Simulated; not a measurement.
**ZrH: a trial structure relaxed**

Aim: relax a trial structure of ZrH and see where it ends.

Computed with an electronic-structure code (DFT PBE, scalar-relativistic, plane waves, PAW, unless a step's input says otherwise).

## Step 1: The starting structure

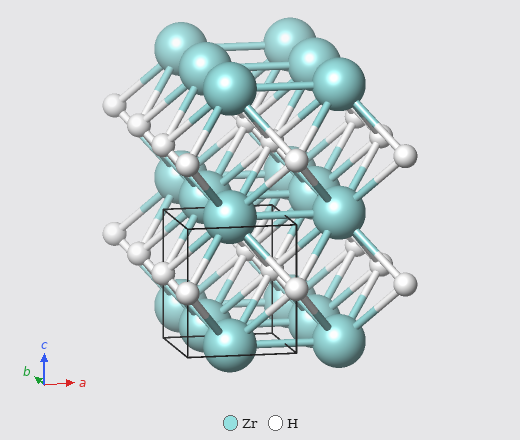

The starting structure, seen slightly off an axis (zirconium light teal, hydrogen white). 2×3×2 cells are drawn. Atoms on the faces are drawn again on the opposite ones.

As a file:

```xyz
2
Lattice="2.7951 0.0000 0.0000 0.0000 2.7951 0.0000 0.0000 0.0000 3.2701" Properties=species:S:1:pos:R:3 pbc="T T T"
Zr    1.3976    1.3976    0.0000
H     0.0000    0.0000    1.6350
```

The cell is invented: species swapped into a database cell of HfIr (P4/mmm, No. 123), with Zr on the Hf sites and H on the Ir sites. The dimensions are guesses.

## Step 2: A first look at the guess

Input file input.yaml:

```yaml
crystal:
  lattice:
    - [2.79511753, 0.0, 0.0]
    - [0.0, 2.79511753, 0.0]
    - [0.0, 0.0, 3.270081]
  atoms:
    - { symbol: Zr, position: [0.5, 0.5, 0.0] }
    - { symbol: H, position: [0.0, 0.0, 0.5] }
basis:
  ecutwfc: 420
kpoints:
  mp_grid: { grid: [6, 6, 6] }
hamiltonian:
  xc: pbe
scf:
  occupations: { method: gaussian, width: 0.1 }
  lower_state_search: "off"
output:
  forces: true
  stress: true
  eigenvalues: true
```

The run is started by

```
$ dft run input.yaml --threads 1 --pin off --max-ram 2560MiB --backend cpu --events-out ev --progress --plain --runs-dir out
```

Log, shortened:

```text
[...]
SCF converged after 6 iterations
Free energy (F): -4198.903413 eV
[...]
E sigma→0 (E₀):  -4198.898953 eV
Entropy (-TS):   -0.008921 eV (-4.460 meV/atom)
Fermi energy:    13.210147 eV
[...]
--- Forces (eV/Å), atoms counted from 1 ---
  atom   1  Zr     0.00000000    -0.00000000     0.00000000
  atom   2  H      0.00000000     0.00000000     0.00000000
[...]
--- Stress (GPa, compression-positive) ---
       10.981957       0.000000       0.000000
        0.000000      10.981957       0.000000
        0.000000       0.000000     -19.046535
  P = ⅓ Tr σ = 0.9725 GPa (9.725 kbar)
--- Band table (eV; the first three rows and the last of 40) ---
  k-point 0: bands = ["-35.4713", "-13.3424", "-12.6578", "-12.6578", "5.1333", "11.2892", "11.3138", "18.2012", "18.2012", "19.4817", "21.0103"]
[...]
```

Wall time 0.67 s (1 thread of Arm Neoverse V2, shared host); peak memory 0.26 GiB.

From the probe: pressure 1.0 GPa, largest force 0.00 eV/Å, gap on this mesh none (metal). The coarse relaxation is skipped.

## Step 3: Spin check on a coarse mesh

Edit input.yaml of step 2 so:

```diff
@@ -6,3 +6,3 @@
   atoms:
-    - { symbol: Zr, position: [0.5, 0.5, 0.0] }
+    - { symbol: Zr, position: [0.5, 0.5, 0.0], spin: 1.0 }
     - { symbol: H, position: [0.0, 0.0, 0.5] }
@@ -21 +21,4 @@
   eigenvalues: true
+  populations: true
+magnetization:
+  spin_polarized: true
```

The run is started by

```
$ dft run input.yaml --threads 1 --pin off --max-ram 2560MiB --backend cpu --events-out ev --progress --plain --runs-dir out
```

Log, shortened:

```text
[...]
SCF converged after 18 iterations
Magnetization: -0.0000 μB (6.5000 up, 6.5000 down)
Absolute magnetization: 0.0000 μB (∫|ρ↑−ρ↓|, with the PAW one-centre terms)
Spin contamination: 0.0000 ħ² per cell (⟨S²⟩ above its minimum at these occupations)
Per-site moments (μB) at R_I (Å): [(-2.83818835539965e-7, 1.058100568312723), (1.2428884265204492e-7, 1.058100568312723)]
Free energy (F): -4198.903413 eV
[...]
E sigma→0 (E₀):  -4198.898953 eV
Entropy (-TS):   -0.008921 eV (-4.460 meV/atom)
Fermi energy:    13.210139 eV
[...]
--- Forces (eV/Å), atoms counted from 1 ---
  atom   1  Zr     0.00000000    -0.00000000     0.00000000
  atom   2  H     -0.00000000     0.00000000     0.00000000
[...]
--- Stress (GPa, compression-positive) ---
       10.981919       0.000000       0.000000
        0.000000      10.981919       0.000000
        0.000000       0.000000     -19.046435
  P = ⅓ Tr σ = 0.9725 GPa (9.725 kbar)
--- Band table (eV; the first three rows and the last of 80) ---
  k-point 0 ↑: bands = ["-35.4713", "-13.3424", "-12.6578", "-12.6578", "5.1333", "11.2892", "11.3138", "18.2012", "18.2012", "19.4817", "21.0103"]
[...]
--- Löwdin populations: 2 sites ---
  site symbol       q [e]    m [muB]
     0     Zr     11.8635    -0.0000
     1      H      1.0898     0.0000
  spilling = 0.003593 (of n_electrons = 13.000000)
```

Wall time 2.4 s (1 thread of Arm Neoverse V2, shared host); peak memory 0.27 GiB.

Per atom:

| atom | Löwdin electrons |
| --- | --- |
| Zr1 | 11.86 |
| H2 | 1.09 |

The same cell is solved with trial moments on Zr. The largest site moment that stays is 0.00 μB and the cell's total 0.00 μB. The workflow keeps spin only above 0.25 μB on a site, so the next run goes without spin.

## Step 4: Full relaxation

Input file input.yaml:

```yaml
crystal:
  lattice:
    - [2.79511753, 0.0, 0.0]
    - [0.0, 2.79511753, 0.0]
    - [0.0, 0.0, 3.270081]
  atoms:
    - { symbol: Zr, position: [0.5, 0.5, 0.0] }
    - { symbol: H, position: [0.0, 0.0, 0.5] }
basis:
  ecutwfc: 420
kpoints:
  mp_grid: { grid: [20, 20, 18] }
hamiltonian:
  xc: pbe
scf:
  occupations: { method: gaussian, width: 0.1 }
output:
  forces: true
  stress: true
  eigenvalues: true
relax:
  adjacent_minimum: "off"
  f_tol: 0.01
  max_steps: 80
  cell: { stress_tol: 0.05 }
```

The run is started by

```
$ dft run input.yaml --threads 1 --pin off --max-ram 2560MiB --backend cpu --events-out ev --progress --plain --runs-dir out
```

Log:

```text
Warning: RAYON_NUM_THREADS=1 ignored (pool sized by the plan → 1); use --threads N
Engine: dft, aarch64-unknown-linux-gnu
Pseudopotentials: kind: paw
Pseudopotential: Zr, paw, valence charge 12, recommended cutoff 420 eV (normal), Zr.paw
Pseudopotential: H, paw, valence charge 1, recommended cutoff 420 eV (normal), H.paw
Functional definition: PBE
  parameter kappa = 0.804
  parameter beta = 0.06672455060314922
  exchange = pbe_x(kappa = kappa, mu = beta*pi^2/3)
  correlation = pbe_c(beta = beta)
Crystal: 2 atoms, lattice volume = 25.548 Å³
Basis set: ecut = 420 eV, 511 PW (Γ), exchange–correlation on 40×40×48 points (8 copies of the dense FFT grid, shifted against one another)
Bands: 11, of which v1, the nominal top of the filled ones, is band 7 counted from 1 (6 counted from 0)
Symmetry: 16 space group operations
Space group: P4/mmm (ITA 123), of the structure as read, at distance tolerance 2.9e-5 Å
k-points: 660 of 7200
Non-local potential: Zr, projectors of the file, l = 0: 3, l = 1: 2, l = 2: 2, l = 3: 2
Non-local potential: H, projectors of the file, l = 0: 2, l = 1: 1
PAW form: soft (Blöchl's): semilocal exchange-correlation on the pseudo side does not see the compensation charge
PAW one-centre angular grid: Zr, 590 points (default); XC on 64 Gauss nodes
PAW one-centre angular grid: H, 110 points (default); XC on 64 Gauss nodes
Initial density: superposition of atomic densities (neutral atoms: chi_scale 0, normalization atom), corrected by the library's trained network
Initial wavefunctions: pseudopotential atomic-orbital guess
Functional: x = pbe(κ = 0.804, μ = 0.2195149727645171), c = pbe(β = 0.06672455060314922)
SCF iter   1: F=—  HF=-4198.961498 eV  |F-HF|=—  |Δ(HF+E_count)|=         —  Δρ=5.63e-3  dr2=6.23e-3  ethr=1.77e-3  ⟨swp⟩=5.0  Hψ=38710  notcnv=0
preconditioner: auto → none  [metal: Δε(μ)=0.001 eV  Ē_g=6.370 eV  σ=0.100 eV  W_gap=0.00  n_scr=6 (ndim 8)  ℏωp=16.4 eV  f_vac=0.000  D(μ)=1.16/eV (n_scr^D=6)  sad-step TF]
SCF iter   2: F=—  HF=-4198.960882 eV  |F-HF|=—  |Δ(HF+E_count)|=   6.16e-4  Δρ=3.04e-3  dr2=1.63e-3  ethr=4.79e-5  ⟨swp⟩=1.0  Hψ=12540  notcnv=0
SCF iter   3: F=—  HF=-4198.960963 eV  |F-HF|=—  |Δ(HF+E_count)|=   8.06e-5  Δρ=5.15e-4  dr2=1.01e-4  ethr=1.25e-5  ⟨swp⟩=1.3  Hψ=7428  notcnv=0
SCF iter   4: F=—  HF=-4198.960938 eV  |F-HF|=—  |Δ(HF+E_count)|=   2.52e-5  Δρ=1.12e-4  dr2=1.98e-6  ethr=7.73e-7  ⟨swp⟩=2.0  Hψ=8425  notcnv=0
SCF iter   5: F=—  HF=-4198.960933 eV  |F-HF|=—  |Δ(HF+E_count)|=   5.04e-6  Δρ=4.00e-5  dr2=4.37e-7  ethr=1.52e-8  ⟨swp⟩=2.1  Hψ=10447  notcnv=0
SCF iter   6: F=-4198.960932 eV  HF=-4198.960933 eV  |F-HF|=2.00e-8  |Δ(HF+E_count)|=   1.37e-7  Δρ=1.04e-5  dr2=2.99e-8  ethr=7.69e-10  ⟨swp⟩=5.1  Hψ=27487  notcnv=0
SCF 1 converged in 6 iterations: F = -4198.960932 eV  dr2 = 2.99e-8
relax step   1: F+E_penalty+E_count = -4198.96093249 eV  Δ(F+E_penalty+E_count) = +0.000e0 eV  max|allowed force component| = 9.861e-32 eV/Å  Δτ_max = 0.0000 Å  P = +0.400 GPa  Ω = 25.548 Å³  (6 SCF iters, dr2 threshold 1.00e-7 eV, accepted)
Crystal: 2 atoms, lattice volume = 25.416 Å³
Basis set: ecut = 420 eV, 487 PW (Γ), exchange–correlation on 40×40×48 points (8 copies of the dense FFT grid, shifted against one another)
Initial density: handed on by an earlier stage of this run
Initial wavefunctions: those handed on with the density
iter 1 solved again at ethr=3.27e-4 eV; its pass at ethr=3.10e-3 eV (dr2=4.25e-2 eV) is discarded
SCF iter   1: F=—  HF=-4199.159707 eV  |F-HF|=—  |Δ(HF+E_count)|=         —  Δρ=1.01e-2  dr2=4.33e-2  ethr=3.27e-4  ⟨swp⟩=1.0  Hψ=51520  notcnv=0
preconditioner: auto → none  [metal: Δε(μ)=0.004 eV  Ē_g=6.415 eV  σ=0.100 eV  W_gap=0.02  n_scr=6 (ndim 8)  ℏωp=16.5 eV  f_vac=0.000  D(μ)=1.03/eV (n_scr^D=6)]
SCF iter   2: F=—  HF=-4199.145936 eV  |F-HF|=—  |Δ(HF+E_count)|=   1.38e-2  Δρ=2.83e-3  dr2=1.19e-3  ethr=3.27e-4  ⟨swp⟩=2.7  Hψ=11047  notcnv=0
SCF iter   3: F=—  HF=-4199.145823 eV  |F-HF|=—  |Δ(HF+E_count)|=   1.13e-4  Δρ=1.06e-3  dr2=1.05e-4  ethr=9.15e-6  ⟨swp⟩=2.2  Hψ=9705  notcnv=0
SCF iter   4: F=—  HF=-4199.145846 eV  |F-HF|=—  |Δ(HF+E_count)|=   2.25e-5  Δρ=3.27e-4  dr2=9.96e-6  ethr=8.11e-7  ⟨swp⟩=2.3  Hψ=10100  notcnv=0
SCF iter   5: F=—  HF=-4199.145851 eV  |F-HF|=—  |Δ(HF+E_count)|=   5.78e-6  Δρ=4.40e-5  dr2=2.06e-7  ethr=7.66e-8  ⟨swp⟩=2.6  Hψ=10203  notcnv=0
SCF iter   6: F=-4199.145852 eV  HF=-4199.145852 eV  |F-HF|=1.09e-11  |Δ(HF+E_count)|=   1.83e-7  Δρ=1.33e-6  dr2=2.30e-10  ethr=1.54e-9  ⟨swp⟩=5.0  Hψ=33652  notcnv=0
SCF 2 converged in 6 iterations: F = -4199.145852 eV  dr2 = 2.30e-10
relax step   2: F+E_penalty+E_count = -4199.14585164 eV  Δ(F+E_penalty+E_count) = -1.849e-1 eV  max|allowed force component| = 1.261e-29 eV/Å  Δτ_max = 0.0000 Å  P = -1.177 GPa  Ω = 25.416 Å³  energy of the carried Pulay correction = +7.959e-7 eV  (6 SCF iters, dr2 threshold 2.00e-7 eV, accepted)
Crystal: 2 atoms, lattice volume = 24.663 Å³
Basis set: ecut = 420 eV, 461 PW (Γ), exchange–correlation on 40×40×48 points (8 copies of the dense FFT grid, shifted against one another)
iter 1 solved again at ethr=2.63e-4 eV; its pass at ethr=3.10e-3 eV (dr2=3.41e-2 eV) is discarded
SCF iter   1: F=—  HF=-4199.231061 eV  |F-HF|=—  |Δ(HF+E_count)|=         —  Δρ=9.44e-3  dr2=3.49e-2  ethr=2.63e-4  ⟨swp⟩=1.0  Hψ=51366  notcnv=0
preconditioner: auto → none  [metal: Δε(μ)=0.014 eV  Ē_g=6.589 eV  σ=0.100 eV  W_gap=0.08  n_scr=6 (ndim 8)  ℏωp=16.7 eV  f_vac=0.000  D(μ)=1.11/eV (n_scr^D=6)]
SCF iter   2: F=—  HF=-4199.219634 eV  |F-HF|=—  |Δ(HF+E_count)|=   1.14e-2  Δρ=2.59e-3  dr2=1.04e-3  ethr=2.63e-4  ⟨swp⟩=2.2  Hψ=10294  notcnv=0
SCF iter   3: F=—  HF=-4199.219523 eV  |F-HF|=—  |Δ(HF+E_count)|=   1.11e-4  Δρ=8.97e-4  dr2=6.33e-5  ethr=8.04e-6  ⟨swp⟩=1.7  Hψ=8660  notcnv=0
SCF iter   4: F=—  HF=-4199.219550 eV  |F-HF|=—  |Δ(HF+E_count)|=   2.73e-5  Δρ=1.69e-4  dr2=5.44e-6  ethr=4.87e-7  ⟨swp⟩=2.7  Hψ=11568  notcnv=0
SCF iter   5: F=-4199.219550 eV  HF=-4199.219550 eV  |F-HF|=1.29e-7  |Δ(HF+E_count)|=   1.32e-7  Δρ=4.06e-5  dr2=1.58e-7  ethr=1.54e-9  ⟨swp⟩=3.5  Hψ=32825  notcnv=0
the search or the solves at the SCF's close seem to have found levels that the self-consistency loop had missed (the run counts 2). By its estimate they hold under 1e-12 electrons; where the run keeps them, the occupations were computed again with them
SCF 3 converged in 5 iterations: F = -4199.219550 eV  dr2 = 1.58e-7
relax step   3: F+E_penalty+E_count = -4199.21955032 eV  Δ(F+E_penalty+E_count) = -7.370e-2 eV  max|allowed force component| = 4.721e-30 eV/Å  Δτ_max = 0.0000 Å  P = +0.889 GPa  Ω = 24.663 Å³  energy of the carried Pulay correction = +3.239e-4 eV  (5 SCF iters, dr2 threshold 2.00e-7 eV, accepted)
Crystal: 2 atoms, lattice volume = 24.870 Å³
iter 1 solved again at ethr=3.45e-5 eV; its pass at ethr=3.10e-3 eV (dr2=4.49e-3 eV) is discarded
SCF iter   1: F=—  HF=-4199.226232 eV  |F-HF|=—  |Δ(HF+E_count)|=         —  Δρ=3.42e-3  dr2=4.52e-3  ethr=3.45e-5  ⟨swp⟩=1.0  Hψ=48379  notcnv=0
preconditioner: auto → none  [metal: Δε(μ)=0.001 eV  Ē_g=6.532 eV  σ=0.100 eV  W_gap=0.01  n_scr=6 (ndim 8)  ℏωp=16.6 eV  f_vac=0.000  D(μ)=1.21/eV (n_scr^D=6)]
SCF iter   2: F=—  HF=-4199.224786 eV  |F-HF|=—  |Δ(HF+E_count)|=   1.45e-3  Δρ=1.03e-3  dr2=1.69e-4  ethr=3.45e-5  ⟨swp⟩=2.0  Hψ=10154  notcnv=0
SCF iter   3: F=—  HF=-4199.224778 eV  |F-HF|=—  |Δ(HF+E_count)|=   7.73e-6  Δρ=3.24e-4  dr2=8.78e-6  ethr=1.30e-6  ⟨swp⟩=1.5  Hψ=8079  notcnv=0
SCF iter   4: F=-4199.224781 eV  HF=-4199.224781 eV  |F-HF|=5.31e-8  |Δ(HF+E_count)|=   3.04e-6  Δρ=2.94e-5  dr2=1.01e-7  ethr=1.54e-9  ⟨swp⟩=3.5  Hψ=34627  notcnv=0
the search or the solves at the SCF's close seem to have found levels that the self-consistency loop had missed (the run counts 4). By its estimate they hold under 1e-12 electrons; where the run keeps them, the occupations were computed again with them
SCF 4 converged in 4 iterations: F = -4199.224781 eV  dr2 = 1.01e-7
relax step   4: F+E_penalty+E_count = -4199.22478146 eV  Δ(F+E_penalty+E_count) = -5.231e-3 eV  max|allowed force component| = 5.049e-29 eV/Å  Δτ_max = 0.0000 Å  P = +0.004 GPa  Ω = 24.870 Å³  energy of the carried Pulay correction = +2.005e-4 eV  (4 SCF iters, dr2 threshold 2.00e-7 eV, accepted)
Crystal: 2 atoms, lattice volume = 24.871 Å³
iter 1 solved again at ethr=7.88e-8 eV; its pass at ethr=3.10e-3 eV (dr2=1.02e-5 eV) is discarded
SCF iter   1: F=—  HF=-4199.224791 eV  |F-HF|=—  |Δ(HF+E_count)|=         —  Δρ=1.77e-4  dr2=1.31e-5  ethr=7.88e-8  ⟨swp⟩=2.0  Hψ=46526  notcnv=0
preconditioner: auto → none  [metal: Δε(μ)=0.010 eV  Ē_g=6.533 eV  σ=0.100 eV  W_gap=0.06  n_scr=6 (ndim 8)  ℏωp=16.6 eV  f_vac=0.000  D(μ)=1.26/eV (n_scr^D=6)]
SCF iter   2: F=—  HF=-4199.224798 eV  |F-HF|=—  |Δ(HF+E_count)|=   7.26e-6  Δρ=4.85e-5  dr2=4.30e-7  ethr=7.88e-8  ⟨swp⟩=2.4  Hψ=10900  notcnv=0
SCF iter   3: F=-4199.224798 eV  HF=-4199.224798 eV  |F-HF|=4.80e-9  |Δ(HF+E_count)|=   1.20e-7  Δρ=1.44e-5  dr2=2.01e-8  ethr=5.80e-10  ⟨swp⟩=4.0  Hψ=23021  notcnv=0
SCF 5 converged in 3 iterations: F = -4199.224798 eV  dr2 = 2.01e-8
relax step   5: F+E_penalty+E_count = -4199.22479810 eV  Δ(F+E_penalty+E_count) = -1.663e-5 eV  max|allowed force component| = 3.081e-33 eV/Å  Δτ_max = 0.0000 Å  P = +0.000 GPa  Ω = 24.871 Å³  energy of the carried Pulay correction = +2.012e-4 eV  (3 SCF iters, dr2 threshold 7.54e-8 eV, accepted)
Basis set: ecut = 420 eV, 461 PW (Γ), exchange–correlation on 40×40×40 points (8 copies of the dense FFT grid, shifted against one another)
Initial wavefunctions: pseudopotential atomic-orbital guess (no wavefunctions were taken with the density)
iter 1 solved again at ethr=2.64e-7 eV; its pass at ethr=3.10e-3 eV (dr2=3.44e-5 eV) is discarded
SCF iter   1: F=—  HF=-4199.225148 eV  |F-HF|=—  |Δ(HF+E_count)|=         —  Δρ=2.49e-4  dr2=9.96e-7  ethr=2.64e-7  ⟨swp⟩=2.8  Hψ=58334  notcnv=0
SCF iter   2: F=—  HF=-4199.225192 eV  |F-HF|=—  |Δ(HF+E_count)|=   4.37e-5  Δρ=1.25e-4  dr2=2.41e-7  ethr=7.66e-9  ⟨swp⟩=2.0  Hψ=8692  notcnv=0
SCF iter   3: F=—  HF=-4199.225199 eV  |F-HF|=—  |Δ(HF+E_count)|=   7.55e-6  Δρ=6.55e-6  dr2=6.64e-9  ethr=1.85e-9  ⟨swp⟩=2.0  Hψ=8953  notcnv=0
SCF iter   4: F=—  HF=-4199.225199 eV  |F-HF|=—  |Δ(HF+E_count)|=   7.86e-9  Δρ=1.16e-6  dr2=1.60e-10  ethr=5.11e-11  ⟨swp⟩=2.9  Hψ=11512  notcnv=0
SCF iter   5: F=-4199.225199 eV  HF=-4199.225199 eV  |F-HF|=1.27e-11  |Δ(HF+E_count)|=  1.68e-10  Δρ=3.49e-7  dr2=1.60e-11  ethr=1.00e-12  ⟨swp⟩=5.6  Hψ=27892  notcnv=0
SCF 6 converged in 5 iterations: F = -4199.225199 eV  dr2 = 1.60e-11
relax step   6: F+E_penalty+E_count = -4199.22519909 eV  Δ(F+E_penalty+E_count) = -4.010e-4 eV  max|allowed force component| = 1.233e-32 eV/Å  Δτ_max = 0.0000 Å  P = +0.008 GPa  Ω = 24.871 Å³  stress off target by 3.65e-2 GPa  SCF on the basis re-selected at this cell (its energy is not comparable with the rows above)  (5 SCF iters)
basis re-selected at this cell: Δ(F+E_penalty+E_count) = -4.010e-4 eV, ΔP = +0.007 GPa vs the last step (what re-selecting the basis moved, of the pressure what is left beyond the Pulay correction that the steps carried, after the strain that the cell walked since its last selection, with what the two solves' SCF thresholds leave and, on support functions, any second-order correction that the steps lacked; it is no measure of the basis error at this ecutwfc). The dense FFT grid was sized anew with the basis: this SCF ran on 20×20×20 points, the steps before it on 20×20×24, so part of this shift can come from that change (see relax.cell in the input reference). This SCF's stress stands 3.65e-2 GPa from its target on what of the cell is left free (relax.cell.stress_tol is 5.00e-2 GPa) and its largest allowed force component is 1.23e-32 eV/Å (relax.f_tol is 1.00e-2 eV/Å): within both
SCF converged after 5 iterations
Free energy (F): -4199.225199 eV
Harris-Foulkes:  -4199.225199 eV  (|F-HF|=1.27e-11)
Internal energy: -4199.218919 eV  (E = F + TS)
E sigma→0 (E₀):  -4199.222059 eV
Entropy (-TS):   -0.006280 eV (-3.140 meV/atom)
Fermi energy:    13.686203 eV
--- Per-component energies (eV) ---
  E_band       = -92.938471
  E_kinetic    = 347.608160
  E_local      = -644.566242  (includes V_loc(G=0)·N_el)
  E_nonlocal   = 83.146457
  E_hartree    = 202.770581
  E_xc         = -170.915670
  E_vxc        = -203.049235  (∫ρ·V_xc dr)
  E_paw        = -2955.025927  (= ΣΔE_a)
  E_vpaw       = -81.617890  (= ΣTr[D̂ρ^β])
  E_aug_tail   = -0.000951  (compensation charges beyond the density's cutoff)
  E_ewald      = -1062.235327
  E_smearing   = -0.006280  (= −TS)
  E_closure    = 0.000000  (closes the sum)
  Σ components = -4199.225199   (vs F -4199.225199, Δ=0.00e0)
--- Forces (eV/Å), atoms counted from 1 ---
  atom   1  Zr     0.00000000     0.00000000     0.00000000
  atom   2  H      0.00000000    -0.00000000     0.00000000
  max |Σ_I F_I| component: 2.47e-32 eV/Å
--- Stress (GPa, compression-positive) ---
        0.029524       0.000000       0.000000
        0.000000       0.029524       0.000000
        0.000000       0.000000      -0.036531
  P = ⅓ Tr σ = 0.0075 GPa (0.075 kbar)
--- Band table (eV; the first three rows and the last of 660) ---
  k-point 0: bands = ["-34.9872", "-12.4517", "-12.4517", "-12.4447", "5.4201", "11.7892", "11.7949", "19.0280", "19.0349", "19.0349", "21.6577"]
  k-point 1: bands = ["-34.9829", "-12.4849", "-12.4483", "-12.4483", "5.4891", "11.8127", "11.8704", "18.8676", "18.8676", "19.0381", "21.3092"]
  k-point 2: bands = ["-34.9707", "-12.5994", "-12.4385", "-12.4385", "5.6910", "11.8816", "12.0771", "18.4387", "18.4387", "19.0671", "20.5707"]
  k-point 659: bands = ["-34.5766", "-13.3058", "-13.3058", "-13.3009", "11.1785", "11.4962", "11.4993", "11.4993", "21.2698", "21.2797", "23.6795"]
--- Relaxed structure (5 steps of the walk, 5 accepted, 1 SCFs on fresh bases) ---
  F+E_penalty+E_count = -4199.22519909 eV   max|allowed force component| = 1.233e-32 eV/Å   (the final SCF, on the basis selected at the relaxed cell)
  cell:  # Å, volume = 24.8708 Å³
    - [2.919234358189536, -3.769770955731171e-34, 0.0]
    - [-3.769770955731171e-34, 2.919234358189536, 0.0]
    - [0.0, 0.0, 2.918451670928876]
  atoms:
    - { symbol: Zr, position: [0.5, 0.5, 0.0] }
    - { symbol: H, position: [-1.5072610393406528e-35, 4.3064601124018656e-36, 0.5] }
```

It took 51 s on 1 thread of Arm Neoverse V2, shared host; peak memory 0.49 GiB.

The steps of the relaxation:

| step | energy from step 1 (eV/cell) | largest force component (eV/Å) | pressure (GPa) | volume (Å³) |
| --- | --- | --- | --- | --- |
| 1 | 0.0000 | 0.0000 | 0.40 | 25.55 |
| 2 | -0.1849 | 0.0000 | -1.18 | 25.42 |
| 3 | -0.2586 | 0.0000 | 0.89 | 24.66 |
| 4 | -0.2638 | 0.0000 | 0.00 | 24.87 |
| 5 | -0.2639 | 0.0000 | 0.00 | 24.87 |
| 6 | -0.2643 | 0.0000 | 0.01 | 24.87 |

Step 1 is the start. Step 6 repeats the geometry before it on a plane-wave basis chosen anew for that cell, so its energy need not be comparable with the rows above.

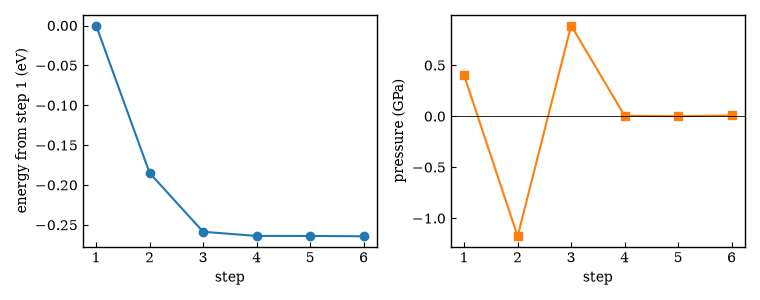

Energy and pressure along the relaxation.

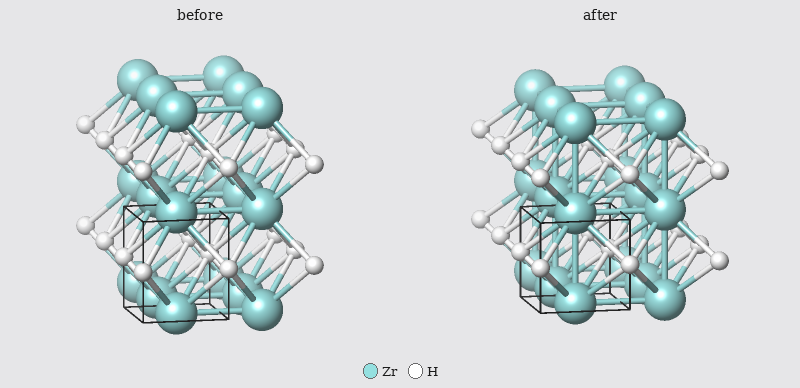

The structure before (left) and after (right) the relaxation, drawn at the same scale.

|  | before | after | change |
| --- | --- | --- | --- |
| a (Å) | 2.795 | 2.919 | +4.4 % |
| b (Å) | 2.795 | 2.919 | +4.4 % |
| c (Å) | 3.270 | 2.918 | -10.8 % |
| volume (Å³/atom) | 12.77 | 12.44 | -2.7 % |
| shortest distance (Å) | 2.565 | 2.528 | -1.4 % |
| space group (0.01 Å) | P4/mmm | Pm-3m | changed |

## Step 5: Summary of results

| quantity | value |
| --- | --- |
| symmetry at the end (tolerance 0.05 Å) | space group Pm-3m (No. 221) |
| conventional cell | a = 2.919 Å, b = 2.919 Å, c = 2.919 Å, α = 90.00°, β = 90.00°, γ = 90.00° |
| volume | 12.44 Å³/atom |
| energy over the elements (uncorrected; H, N, O, F and Cl as molecules) | +0.24 eV/atom |
| gap on the mesh | none (metal) |

**Reading.** The symmetry goes from space group P4/mmm (No. 123) to space group Pm-3m (No. 221), and the volume per atom shrinks by 2.7 % from the first guess. With a positive formation energy it can't be a ground state. No finished test with a distortion of lower symmetry is shown, so the end may be a saddle point. Other magnetic orders were not searched.
